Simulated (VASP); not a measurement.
# TiPt3: structure and properties in VASP

Aim: relax TiPt3, then compute properties on the relaxed cell. The steps: full relaxation (vdW-DF2), second relaxation, density, ELF and potential (vdW-DF2), band structure (vdW-DF2), density of states (vdW-DF2), bands along the symmetry lines (vdW-DF2 + SOC) and total and projected DOS (vdW-DF2), changed input. The start is a cell from a database of measured crystal structures.

Method: vdW-DF2; plane waves and PAW (Pt, Ti_sv), in the first sound run; inputs show where later runs differ, in VASP 6.6.1.

The database entry behind the starting cell is an old determination (1943), so it need not match the best structure at ambient conditions.

## Step 1: Set-up

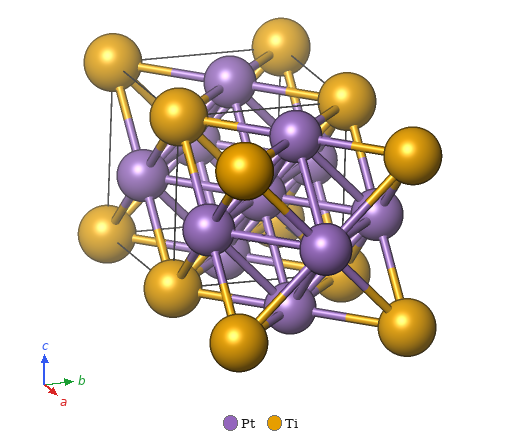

Start, viewed slightly off an axis; platinum purple, titanium orange. 2×1×1 cells are drawn. Some periodic images of atoms are drawn too.

Structure file:

```xyz
4
Lattice="3.8970 0.0000 0.0000 0.0000 3.8970 0.0000 0.0000 0.0000 3.8970" Properties=species:S:1:pos:R:3 pbc="T T T"
Pt    1.9485    1.9485    0.0000
Pt    1.9485    0.0000    1.9485
Pt    0.0000    1.9485    1.9485
Ti    0.0000    0.0000    0.0000
```

## Step 2: Full relaxation (vdW-DF2)

Properties are meant for the cell that this level of theory prefers, so cell and atoms are relaxed first (ISIF = 3) until forces and stress are small; EDIFFG sets the threshold. vdW-DF2 was tuned for molecules and tends to expand solids. LUSE_VDW switches on a nonlocal correlation term for dispersion.

File INCAR:

```
SYSTEM = TiPt3
PREC = Accurate
ENCUT = 400
EDIFF = 1E-06
NELM = 100
ISMEAR = 1
SIGMA = 0.2
LREAL = .FALSE.
ALGO = Normal
GGA = ML
AGGAC = 0
LUSE_VDW = .TRUE.
ZAB_VDW = -1.8867
LASPH = .TRUE.
NBANDS = 27
LORBIT = 11
LWAVE = .FALSE.
LCHARG = .FALSE.
KPAR = 2
IBRION = 2
NSW = 60
ISIF = 3
EDIFFG = -0.01
```

File POSCAR:

```
TiPt3
1.0
    3.8970000000      0.0000000000      0.0000000000
    0.0000000000      3.8970000000      0.0000000000
    0.0000000000      0.0000000000      3.8970000000
Pt Ti
3 1
Direct
    0.5000000000      0.5000000000      0.0000000000
    0.5000000000      0.0000000000      0.5000000000
    0.0000000000      0.5000000000      0.5000000000
    0.0000000000      0.0000000000      0.0000000000
```

File KPOINTS:

```
Automatic mesh
0
Gamma
6 6 6
0 0 0
```

The projector-augmented-wave data sets are Pt and Ti_sv (PBE family, release 64).

The run is started by

```bash
$ mpirun -np 2 vasp_std
```

Output:

```text
[banner, memory and clock lines left out]
running    2 mpi-ranks, on    1 nodes
 distrk:  each k-point on    1 cores,    2 groups
 distr:  one band on    1 cores,    1 groups

 POSCAR found type information on POSCAR PtTi
 POSCAR found :  2 types and       4 ions
|                                                                             |
|               ----> ADVICE to this user running VASP <----                  |
|                                                                             |
|     You have switched on vdW-DFT.                                           |
|     This routine was written and supplied by Jiri Klimes. We recommend      |
|     that you carefully read and cite the following publications:            |
|       J. Klimes, D.R. Bowler, A. Michelides                                 |
|          J. Phys.: Cond Matt. 22 022201 (2010)                              |
|       J. Klimes, D.R. Bowler, A. Michelides                                 |
|          Phys. Rev. B. 83, 195131 (2011)                                    |
|     and references therein.                                                 |
|                                                                             |

|                                                                             |
|               ----> ADVICE to this user running VASP <----                  |
|                                                                             |
|     You enforced a specific xc type in the INCAR file but a different       |
|     [... a line on the potential file left out ...]
|     I HOPE YOU KNOW WHAT YOU ARE DOING!                                     |
|                                                                             |

 LDA part: xc-table for (Slater+PW92), standard interpolation
 POSCAR, INCAR and KPOINTS ok, starting setup
 FFT: planning ... GRIDC
 FFT: planning ... GRID_SOFT
 FFT: planning ... GRID
 WAVECAR not read
 entering main loop
       N       E                     dE             d eps       ncg     rms          rms(c)
DAV:   1     0.348030328031E+03    0.34803E+03   -0.17936E+04  1080   0.139E+03
DAV:   2     0.111579322608E+02   -0.33687E+03   -0.32364E+03  1142   0.381E+02
DAV:   3    -0.161971604885E+02   -0.27355E+02   -0.25853E+02  1428   0.987E+01
DAV:   4    -0.171575710210E+02   -0.96041E+00   -0.95572E+00  1388   0.187E+01
DAV:   5    -0.171808902839E+02   -0.23319E-01   -0.23311E-01  1384   0.275E+00    0.215E+01
DAV:   6    -0.163202735154E+02    0.86062E+00   -0.16458E+01  1385   0.283E+01    0.157E+01
DAV:   7    -0.154448531045E+02    0.87542E+00   -0.25239E+01  1517   0.304E+01    0.104E+01
DAV:   8    -0.147655194137E+02    0.67933E+00   -0.92484E-01  1352   0.840E+00    0.432E+00
DAV:   9    -0.146828642399E+02    0.82655E-01   -0.10994E+00  1593   0.575E+00    0.209E+00
DAV:  10    -0.146463628548E+02    0.36501E-01   -0.12742E-01  1443   0.262E+00    0.483E-01
DAV:  11    -0.146487189982E+02   -0.23561E-02   -0.24943E-03  1238   0.404E-01    0.565E-01
DAV:  12    -0.146460924472E+02    0.26266E-02   -0.12486E-02  1606   0.710E-01    0.947E-02
DAV:  13    -0.146460354386E+02    0.57009E-04   -0.30110E-04  1271   0.127E-01    0.310E-02
DAV:  14    -0.146460324804E+02    0.29582E-05   -0.18686E-05  1455   0.295E-02    0.142E-02
DAV:  15    -0.146460322099E+02    0.27054E-06   -0.72533E-06  1225   0.189E-02
   1 F= -.14646032E+02 E0= -.14649164E+02  d E =-.146460E+02
 curvature:   0.00 expect dE= 0.000E+00 dE for cont linesearch  0.000E+00
 trial: gam= 0.00000 g(F)=  0.000E+00 g(S)=  0.477E+01 ort = 0.000E+00 (trialstep = 0.100E+01)
 search vector abs. value=  0.477E+01
 bond charge predicted
       N       E                     dE             d eps       ncg     rms          rms(c)
DAV:   1    -0.953462974088E+02   -0.80700E+02   -0.17118E+03  1355   0.359E+02    0.127E+02
DAV:   2    -0.709301468661E+02    0.24416E+02   -0.18083E+03  1432   0.431E+02    0.531E+01
DAV:   3    -0.339334810374E+02    0.36997E+02   -0.19810E+02  1300   0.965E+01    0.459E+01
DAV:   4    -0.174672361573E+02    0.16466E+02   -0.22590E+01  1559   0.305E+01    0.327E+01
DAV:   5    -0.297301952024E+02   -0.12263E+02   -0.13050E+02  1680   0.375E+01    0.478E+01
DAV:   6    -0.146022409474E+02    0.15128E+02   -0.23479E+01  1625   0.350E+01    0.223E+01
DAV:   7    -0.142133838415E+02    0.38886E+00   -0.11391E+00  1342   0.436E+00    0.191E+01
DAV:   8    -0.319821415208E+02   -0.17769E+02   -0.58677E+01  1416   0.314E+01    0.483E+01
DAV:   9    -0.156156181731E+02    0.16367E+02   -0.89910E+00  1410   0.292E+01    0.223E+01
DAV:  10    -0.164605151682E+02   -0.84490E+00   -0.66109E-01  1297   0.475E+00    0.264E+01
DAV:  11    -0.135916636061E+02    0.28689E+01   -0.68587E+00  1630   0.119E+01    0.775E+00
DAV:  12    -0.134069083881E+02    0.18476E+00   -0.31592E-01  1370   0.352E+00    0.461E+00
DAV:  13    -0.133559348384E+02    0.50974E-01   -0.72893E-02  1216   0.175E+00    0.367E+00
DAV:  14    -0.132501850310E+02    0.10575E+00   -0.43559E-01  1448   0.397E+00    0.111E+00
DAV:  15    -0.132836884287E+02   -0.33503E-01   -0.20970E-01  1341   0.181E+00    0.191E+00
DAV:  16    -0.132568153972E+02    0.26873E-01   -0.42792E-02  1375   0.130E+00    0.893E-01
DAV:  17    -0.132544026050E+02    0.24128E-02   -0.37758E-03  1442   0.409E-01    0.693E-01
DAV:  18    -0.132512686857E+02    0.31339E-02   -0.34036E-03  1513   0.326E-01    0.459E-01
DAV:  19    -0.132506888746E+02    0.57981E-03   -0.50242E-04  1478   0.118E-01    0.392E-01
DAV:  20    -0.132495307230E+02    0.11582E-02   -0.14044E-03  1612   0.160E-01    0.232E-01
DAV:  21    -0.132494092872E+02    0.12144E-03   -0.54090E-05  1493   0.396E-02    0.206E-01
DAV:  22    -0.132492312798E+02    0.17801E-03   -0.11187E-04  1415   0.723E-02    0.163E-01
DAV:  23    -0.132490409222E+02    0.19036E-03   -0.22725E-04  1520   0.861E-02    0.940E-02
DAV:  24    -0.132490070901E+02    0.33832E-04   -0.30211E-05  1415   0.381E-02    0.692E-02
DAV:  25    -0.132489712156E+02    0.35874E-04   -0.58694E-05  1463   0.515E-02    0.337E-02
DAV:  26    -0.132489637051E+02    0.75104E-05   -0.10200E-05  1357   0.194E-02    0.198E-02
DAV:  27    -0.132489595785E+02    0.41266E-05   -0.11128E-05  1287   0.182E-02    0.467E-03
DAV:  28    -0.132489593986E+02    0.17992E-06   -0.13849E-06   759   0.614E-03
   2 F= -.13248959E+02 E0= -.13258897E+02  d E =0.139707E+01
[...]
3 F= -.15304700E+02 E0= -.15311559E+02  d E =-.658667E+00
[...]
4 F= -.15309809E+02 E0= -.15316483E+02  d E =-.663777E+00
 curvature:  -0.15 expect dE=-0.180E-03 dE for cont linesearch -0.180E-03
 ZBRENT: interpolating
 opt :   0.3016  next Energy=   -15.310034 (dE=-0.664E+00)
 bond charge predicted
       N       E                     dE             d eps       ncg     rms          rms(c)
DAV:   1    -0.153128374819E+02   -0.30277E-02   -0.62196E-02  1131   0.211E+00    0.369E-01
DAV:   2    -0.153101076084E+02    0.27299E-02   -0.96304E-03  1126   0.721E-01    0.150E-01
DAV:   3    -0.153105783769E+02   -0.47077E-03   -0.46508E-03  1546   0.431E-01    0.222E-01
DAV:   4    -0.153099718000E+02    0.60658E-03   -0.26188E-03  1447   0.303E-01    0.546E-02
DAV:   5    -0.153099968403E+02   -0.25040E-04   -0.81618E-05  1488   0.480E-02    0.214E-02
DAV:   6    -0.153100108417E+02   -0.14001E-04   -0.43820E-05  1632   0.207E-02    0.123E-02
DAV:   7    -0.153100102970E+02    0.54470E-06   -0.13952E-06   833   0.631E-03
   5 F= -.15310010E+02 E0= -.15316630E+02  d E =-.663978E+00
 curvature:  -0.19 expect dE=-0.466E-06 dE for cont linesearch -0.466E-06
 trial: gam=-0.00071 g(F)=  0.669E-65 g(S)=  0.242E-05 ort = 0.340E-02 (trialstep = 0.860E+00)
 search vector abs. value=  0.101E-09
 reached required accuracy - stopping structural energy minimisation
```

Wall time 2.6 min (2 MPI ranks of Intel Xeon Platinum 8488C (Sapphire Rapids), shared host); peak memory 0.65 GiB.

Lines that name or quote the potential files are left out of all logs, and their timing lines are given in words.

OUTCAR, selected parts (step 2):

```text
ion  position               nearest neighbor table
   1  0.500  0.500  0.000-   2 2.76   3 2.76   4 2.76   2 2.76   3 2.76   2 2.76   4 2.76   2 2.76
                             3 2.76   4 2.76   3 2.76   4 2.76
   2  0.500  0.000  0.500-   1 2.76   3 2.76   4 2.76   1 2.76   4 2.76   1 2.76   3 2.76   1 2.76
                             3 2.76   4 2.76   4 2.76   3 2.76
   3  0.000  0.500  0.500-   1 2.76   2 2.76   4 2.76   1 2.76   4 2.76   2 2.76   4 2.76   4 2.76
                             1 2.76   2 2.76   1 2.76   2 2.76
   4  0.000  0.000  0.000-   1 2.76   2 2.76   3 2.76   2 2.76   3 2.76   1 2.76   3 2.76   3 2.76
                             1 2.76   2 2.76   2 2.76   1 2.76

  LATTYP: Found a simple cubic cell.
 ALAT       =     3.8970000000

 Subroutine GETGRP returns: Found 48 space group operations
 (whereof 48 operations were pure point group operations)

The static configuration has the point symmetry O_h .

 Found     20 irreducible k-points:

   k-points           NKPTS =     20   k-points in BZ     NKDIM =     20   number of bands    NBANDS=     27

   dimension x,y,z NGX =    28 NGY =   28 NGZ =   28
   dimension x,y,z NGXF=    56 NGYF=   56 NGZF=   56

   ENCUT  =  400.0 eV  29.40 Ry    5.42 a.u.   6.36  6.36  6.36*2*pi/ulx,y,z

   NELECT =      42.0000    total number of electrons

 k-points in reciprocal lattice and weights: Automatic mesh
   0.00000000  0.00000000  0.00000000       0.005
   0.16666667  0.00000000  0.00000000       0.028
   0.33333333  0.00000000  0.00000000       0.028
   0.50000000  0.00000000  0.00000000       0.014
   0.16666667  0.16666667  0.00000000       0.056
   0.33333333  0.16666667  0.00000000       0.111
   0.50000000  0.16666667  0.00000000       0.056
   0.33333333  0.33333333  0.00000000       0.056
   0.50000000  0.33333333  0.00000000       0.056
[...]
0.50000000  0.50000000  0.33333333       0.028
   0.50000000  0.50000000  0.50000000       0.005

 average (electrostatic) potential at core
       1 -64.8653       2 -64.8653       3 -64.8653       4 -72.5615

 E-fermi :  10.0588

 k-point     1 :       0.0000    0.0000    0.0000
  band No.  band energies     occupation
    ...
     16       8.5439      2.00000
     17       9.4870      2.00040
     18       9.9834      1.59093
     19       9.9834      1.59093
     20       9.9834      1.59091
     21      11.1135     -0.00000
     22      11.1135     -0.00000
     23      11.5884     -0.00000
     24      11.5884     -0.00000
     25      11.5884     -0.00000
    ...

 k-point     2 :       0.1667    0.0000    0.0000
  band No.  band energies     occupation
    ...
     16       8.5781      2.00000
     17       9.0567      2.00000
     18       9.0567      2.00000
     19       9.2279      2.00000
     20       9.9839      1.58774
     21      10.2152      0.02959
     22      10.8765     -0.00000
     23      10.8765     -0.00000
     24      10.9882     -0.00000
     25      11.1626     -0.00000
    ...

 k-point     3 :       0.3333    0.0000    0.0000
  band No.  band energies     occupation
    ...
     17       7.8899      2.00000
     18       8.1854      2.00000
     19       8.3724      2.00000
     20       8.7814      2.00000
     21       9.9852      1.57875
     22      10.1873      0.12395
     23      10.1873      0.12395
     24      10.6749     -0.00012
     25      10.7439     -0.00001
     26      11.5700     -0.00000
    ...

Total vdW correction in eV:      5.7590676

  Total        0.0081805      0.0081805      0.0081805     -0.0000000     -0.0000000     -0.0000000
  in kB        0.1958810      0.1958810      0.1958810     -0.0000000     -0.0000000     -0.0000000
  external PRESSURE =       0.1958810 kB  Pullay stress =       0.0000000 kB

  energy-cutoff  :      400.00
  volume of cell :       66.91
      direct lattice vectors                 reciprocal lattice vectors
     4.059744766 -0.000000000  0.000000000     0.246320904  0.000000000  0.000000000
    -0.000000000  4.059744766  0.000000000     0.000000000  0.246320904  0.000000000
    -0.000000000 -0.000000000  4.059744766    -0.000000000 -0.000000000  0.246320904

 POSITION                                       TOTAL-FORCE (eV/Angst)
 -----------------------------------------------------------------------------------
      2.02987      2.02987      0.00000         0.000000      0.000000      0.000000
      2.02987     -0.00000      2.02987         0.000000     -0.000000      0.000000
     -0.00000      2.02987      2.02987        -0.000000     -0.000000      0.000000
      0.00000      0.00000      0.00000         0.000000      0.000000      0.000000
 -----------------------------------------------------------------------------------
    total drift:                                0.000000      0.000000      0.000000

  FREE ENERGIE OF THE ION-ELECTRON SYSTEM (eV)
  ---------------------------------------------------
  free  energy   TOTEN  =       -15.3100102970 eV

  energy  without entropy=      -15.3298708299  energy(sigma->0) =      -15.31663047

Total vdW correction in eV:      5.7590730

 reached required accuracy - stopping structural energy minimisation

 total charge
# of ion       s       p       d       tot
------------------------------------------
    1        0.671   0.518   8.062   9.251
    2        0.671   0.518   8.062   9.251
    3        0.671   0.518   8.062   9.251
    4        2.190   6.112   1.782  10.084
--------------------------------------------------
tot          4.204   7.665  25.969  37.838

[... 3 further parts left out ...]
```

The k-mesh is coarse for a metal. The PAW data sets were made with PBE, which is usual practice but a small mismatch for other functionals. After so large a change of volume the plane waves of the start cell no longer fit, so the final stress carries a basis-set error. The run keeps the 48 symmetry operations of its start, so it cannot find a distortion of lower symmetry.

Step by step:

```csv
step,energy less that of the first step (eV),largest force (eV/Å),pressure (GPa),volume (Å³)
1,0.0000,0.0000,31.09,59.18
2,1.3971,0.0000,-24.39,87.33
3,-0.6587,0.0000,-2.11,67.72
4,-0.6638,0.0000,-0.43,67.08
5,-0.6640,0.0000,0.02,66.91
```

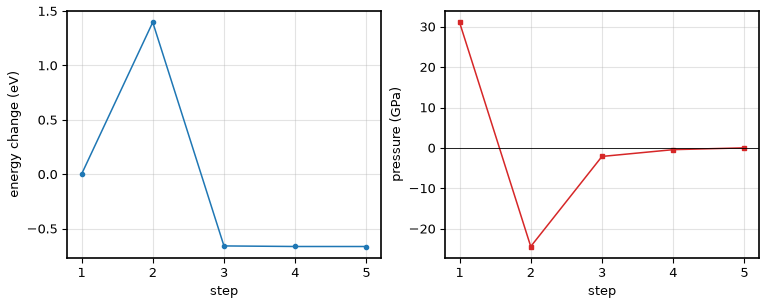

Energy and pressure along the relaxation.

```csv
"conventional cell, symmetrised",before,after,change
a (Å),3.897,4.060,+4.2 %
b (Å),3.897,4.060,+4.2 %
c (Å),3.897,4.060,+4.2 %
volume (Å³/atom),14.80,16.73,+13.1 %
```

Final coordinates:

```cif
data_structure
_symmetry_space_group_name_H-M 'P 1'
_symmetry_Int_Tables_number 1
_cell_length_a 4.0597
_cell_length_b 4.0597
_cell_length_c 4.0597
_cell_angle_alpha 90.000
_cell_angle_beta 90.000
_cell_angle_gamma 90.000
_cell_volume 66.91
loop_
_atom_site_label
_atom_site_type_symbol
_atom_site_fract_x
_atom_site_fract_y
_atom_site_fract_z
_atom_site_occupancy
Pt1 Pt 0.50000 0.50000 0.00000 1
Pt2 Pt 0.50000 0.00000 0.50000 1
Pt3 Pt 0.00000 0.50000 0.50000 1
Ti4 Ti 0.00000 0.00000 0.00000 1
```

Numbers from this step:

* electrons: 42
* bands: 27
* irreducible k-points: 20
* symmetry operations: 48
* free energy (TOTEN): -15.31 eV
* energy at zero smearing: -15.32 eV
* Fermi energy: 10.06 eV
* pressure: 0.01959 GPa
* metallic: yes
* SCF cycles over all ionic steps: 74

It ends with forces that vanish by symmetry and a pressure of 0.02 GPa. The volume lies +13.1 % from that of the database's start. That is far more than a functional's usual error.

[end of part 1 of 4]

[Lines on the potential files, build, host, timing and source positions are cut from VASP's logs without a mark.]

[Logs are printed without paths, hosts, clocks, repeated set-up lines and the standing remarks that a program may print on its own settings, such as how far it seeks lower states.]

[Hosts, paths, dates, database ids (printed as entryN), source tags and the programs' standing remarks are cut or masked in the printed files.]

[A measured line is paired with the nearest computed mode of its activity, which favours agreement.]

[In band tables of VASP the shares of atoms and orbitals are scaled to a sum of 1 inside the atoms' spheres.]
